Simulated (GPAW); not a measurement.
# Li K edge and coordination

How does the coordination of the absorber show at the Li K edge?

Each spectrum comes from a core-hole supercell calculation (GPAW, LDA, full core hole (charged cell), supercells with 5.2 to 5.6 Å between holes, Gaussian full width 0.9 eV up to 4 eV, rising linearly to 3.5 eV at 25 eV, without spin-orbit coupling). Logs are left out.

## Step 1: The absorbers

| crystal | absorber's surroundings | own zero (eV) | rising edge (eV) | first and strongest maxima up to 24 eV above its own zero, eV (height) |
| --- | --- | --- | --- | --- |
| Li2O (Fm-3m) | 4 O at 2.00 Å (tetrahedral, site symmetry -43m) | 55.2 | 55.7 | 1.7 eV (2.05), 5.0 eV (3.60), 12.4 eV (0.85) and 17.0 eV (1.05) |
| LiTaO3 (R3c) | 3 O at 2.04 Å and 3 O at 2.31 Å (strongly distorted octahedral, site symmetry 3) | 54.6 | 57.7 | 4.9 eV (4.40) and 11.8 eV (0.87) |

The rising edge is the photon energy at which the scaled intensity first reaches 0.6 (total-energy differences plus the lowest empty eigenvalue of the charged cell, less 3.3 eV, the free-atom term for the hole's spin); it carries a common error. In the free atom LDA prices this hole about 1 eV below PBE, which is itself good to a few eV.

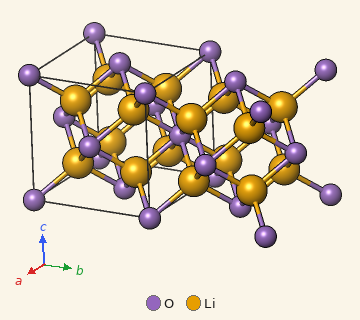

Li2O (Fm-3m) (oxygen purple, lithium orange). 1×2×1 conventional cells are drawn. Some periodic images of atoms are drawn too.

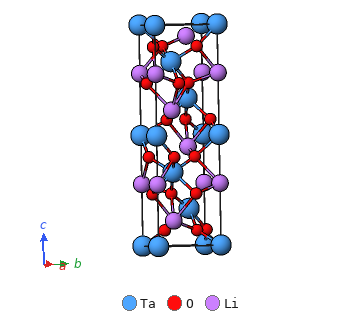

LiTaO3 (R3c) (tantalum blue, oxygen red, lithium purple). Bonds to atoms that aren't drawn are left out. Some periodic images of atoms are drawn too.

## Step 2: The spectra

Energy from 54.6 eV, the lowest zero; each curve has a mean of 1 over its first 20 eV:

```csv
E (eV),Li2O,LiTaO3
-2.0,0.00,0.00
-0.5,0.00,0.01
1.0,0.56,0.21
2.5,2.00,0.23
4.0,0.45,2.24
5.5,3.55,3.47
7.0,1.34,1.77
8.5,0.54,0.72
10.0,0.32,0.47
11.5,0.55,0.86
13.0,0.85,0.79
14.5,0.66,0.68
16.0,0.74,0.56
17.5,1.05,0.41
19.0,0.85,0.35
20.5,0.56,0.38
22.0,0.36,0.40
23.5,0.26,0.38
25.0,0.25,0.36
26.5,0.25,0.37
28.0,0.21,0.39
29.5,0.20,0.41
```

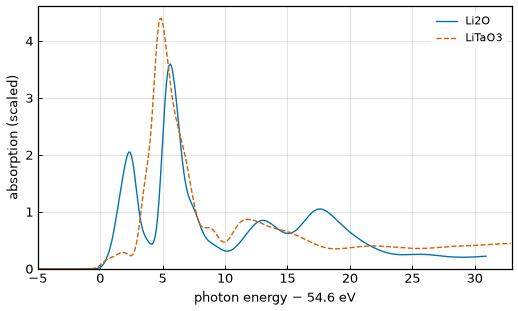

The Li K edges.

## Step 3: Reading

After the best relative shift (up to 4 eV allowed) the shapes differ by 46 % r.m.s. (of the curve's own r.m.s. level). Between 0 and 20 eV on the axis shown, they part most near 4.6 eV, where LiTaO3 (R3c) is higher by 3.2. The rising edges span 2.0 eV, lowest for Li2O (Fm-3m). The higher edge belongs to the site with more neighbours (6 against 4). A K edge sees empty p states on the absorber.

 Lifetime broadening is put in by hand, and intensities beyond about 20 eV depend on it. Meshes are coarse enough for small ripples in Li2O (Fm-3m) and LiTaO3 (R3c). All cells keep the holes under 6.5 Å apart, so shapes are probably not fully converged. The structures are entries of the Crystallography Open Database, used as given.

Measured cost of this study's runs, whether or not they are used above (GPAW, LDA, cutoff 500 eV), on shared hosts:

| run | formula | atoms | k-mesh | spectrum's k-mesh | empty bands | core hole | hardware | runs | wall time |
| --- | --- | --- | --- | --- | --- | --- | --- | --- | --- |
| SCF | LiTaO3 | 10 | 6×6×6 | – | – | – | 4 MPI ranks of Intel Xeon Platinum 8488C (Sapphire Rapids) | 1 | 88 s |
| SCF | LiTaO3 | 10 | 4×4×4 | – | – | – | 4 MPI ranks of Intel Xeon Platinum 8488C (Sapphire Rapids) | 1 | 29 s |
| core-level spectrum | LiTaO3 | 10 | 4×4×4 | 5×5×5 | 76 | FCH | 4 MPI ranks of Intel Xeon Platinum 8488C (Sapphire Rapids) | 1 | 80 s |
| SCF | Li2O | 3 | 9×9×9 | – | – | – | 4 MPI ranks of Arm Neoverse V1 | 1 | 3.8 s |
| SCF | Li2O | 18 | 4×3×4 | – | – | – | 4 MPI ranks of Arm Neoverse V1 | 5 | 17 to 24 s each |
| core-level spectrum | Li2O | 18 | 4×3×4 | 5×5×5 | 90 | FCH | 4 MPI ranks of Arm Neoverse V1 | 1 | 93 s |

[Logs are printed without paths, hosts, clocks, repeated set-up lines and the standing remarks that a program may print on its own settings, such as how far it seeks lower states.]

[Hosts, paths, dates, database ids (printed as entryN), source tags and the programs' standing remarks are cut or masked in the printed files.]
